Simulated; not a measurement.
# Majority and minority bands of monolayer 1H-VS₂

A single sheet of 1H-VS₂, cut from the crystal (space group P6₃/mmc), with relaxed atoms (a = 3.091 Å in the plane). The run ends with a net moment of 0.6 μB a cell. Taken from a PBEsol calculation by the program (a plane-wave cutoff of 420 eV and 18 × 18 × 1 k-points). Zero is the Fermi level.

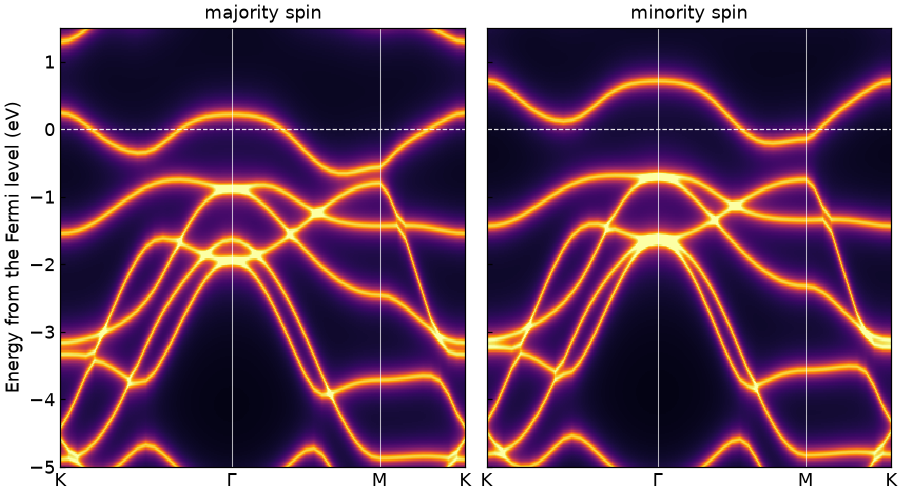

Both spins have states at or near the Fermi level along this path. The state was reached from one start with parallel moments; other magnetic orders weren't compared here. Without a Hubbard U or exact exchange the splitting between the spins often comes out too small in compounds of this kind. For this picture levels are drawn 120 meV wide (full width at half height), and joined by number between the computed points, so a crossing can look like a narrow gap; bright means much weight. Whether VS₂ takes this crystal structure at room conditions isn't tested here. Spin–orbit coupling is left out.

The run (SCF, states at listed k-points, fields at the nuclei and DOS, PBEsol, spin-polarised, VS2, 3 atoms, k-mesh 18×18×1, cutoff 420 eV) took 65 s on 2 threads of AMD EPYC 7571, shared host.
